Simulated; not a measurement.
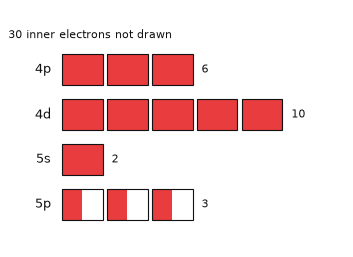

Figure 1. The outer shells as the input fills them: a box for each of the 2l + 1 orbitals, shaded by the share of the shell that is filled, with the electron count at the right.

Run report: Cs⁴⁺, atomic calculation

System: Cs⁴⁺ (Z = 55, 51 electrons) in the configuration [Kr] 4d10 5s2 5p3 (open shells shared over both j by 2j + 1).
Method: Dirac Kohn-Sham, PBEsol, spin-unpolarised, spherical densities, point nucleus (the in-house radial solver).

Input:
```
Z 55
configuration [Kr] 4d10 5s2 5p3
relativity Dirac
functional pbe_sol,pbe_sol
spin unpolarised
j_filling average
nucleus point
c 137.035999084
```

Energies in input and log are in hartree, lengths in bohr.

Hardware: 1 CPU thread, shared host.

The program's output:
```
1s1/2   1   2.0000       -1315.60391104
2s1/2   1   2.0000        -207.66814517
2p1/2   1   2.0000        -195.48588864
2p3/2   1   4.0000        -182.54868262
3s1/2   1   2.0000         -44.44375242
3p1/2   1   2.0000         -39.35432432
3p3/2   1   4.0000         -36.87507440
3d3/2   1   4.0000         -27.92606658
3d5/2   1   6.0000         -27.39946054
4s1/2   1   2.0000          -9.67167420
4p1/2   1   2.0000          -7.84379911
4p3/2   1   4.0000          -7.33502322
4d3/2   1   4.0000          -4.35862380
4d5/2   1   6.0000          -4.27368305
5s1/2   1   2.0000          -2.42718374
5p1/2   1   1.0000          -1.92818029
5p3/2   1   2.0000          -1.84781330
Etot -7783.216550637847
Ekin 8288.642628507321
Encl -18849.413800864488
Eh 2965.6891469130715
Exc -188.13452519375147
err 2.337208393784604e-09
it 14
```

Slater integrals of the outer shells (hartree):

| integral | value |
| --- | --- |
| F0(5p3/2,5p3/2) | 0.4803 |
| F2(5p3/2,5p3/2) | 0.2622 |
| F0(5p3/2,5p1/2) | 0.4882 |
| F2(5p3/2,5p1/2) | 0.2660 |
| G0(5p3/2,5p1/2) | 0.4855 |
| G2(5p3/2,5p1/2) | 0.2651 |
| F0(5p3/2,5s1/2) | 0.5100 |
| G1(5p3/2,5s1/2) | 0.3417 |
| F0(5p3/2,4d5/2) | 0.5940 |
| F2(5p3/2,4d5/2) | 0.1768 |
| G1(5p3/2,4d5/2) | 0.0533 |
| G3(5p3/2,4d5/2) | 0.0514 |
| F0(5p1/2,5p1/2) | 0.4968 |
| F2(5p1/2,5p1/2) | 0.2708 |

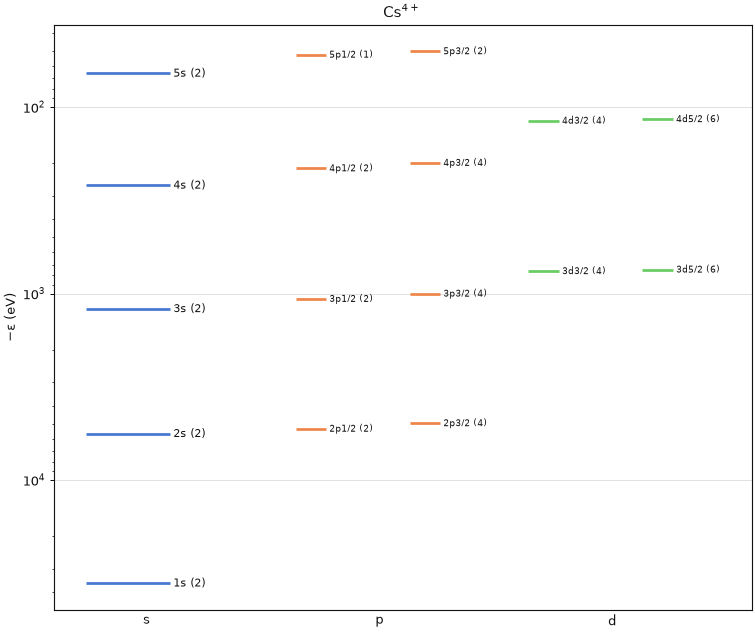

Figure 2. All occupied levels, on a logarithmic scale of binding energy, are drawn (occupations in brackets, the lower j at the left of each column). The highest occupied level is 5p3/2 at −50.3 eV. The highest 7 occupied levels, from the top down, are 5p3/2 (−50.3 eV), 5p1/2 (−52.5 eV), 5s (−66.0 eV), 4d5/2 (−116.3 eV), 4d3/2 (−118.6 eV), 4p3/2 (−199.6 eV), 4p1/2 (−213.4 eV). Spin-orbit splittings: 5p 2.19 eV, 4d 2.31 eV, 4p 13.8 eV, 3d 14.3 eV.

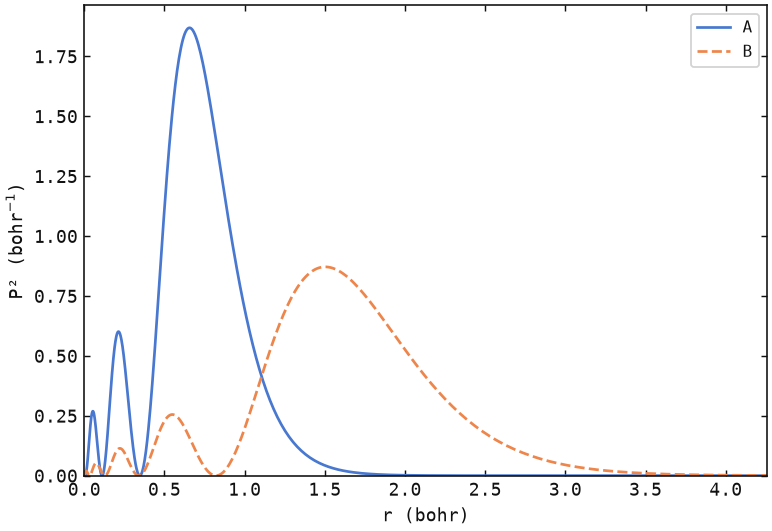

Figure 3. The radial probability densities P² (large components) of 4p1/2 and 5s. A is 4p1/2; B is 5s. 4p1/2: outer maximum at 0.656 bohr, ⟨r⟩ = 0.720 bohr, 2 nodes, eigenvalue −213.4 eV; 5s: outer maximum at 1.50 bohr, ⟨r⟩ = 1.64 bohr, 4 nodes, eigenvalue −66.0 eV. The innermost lobes are too small to be seen at this scale.

Results in brief:

| quantity | value |
| --- | --- |
| outcome | converged |
| total energy | −7783.2166 hartree |
| kinetic energy | 8288.6426 hartree |
| electron–nucleus energy | −18849.4138 hartree |
| Hartree energy | 2965.6891 hartree |
| exchange–correlation energy | −188.134525 hartree |
| radius at density 0.001 e/bohr³ | 3.41 bohr |
| SCF iterations | 14 |

Run time: the run behind this took 0.13 s (wall time) on one thread (processor not recorded).
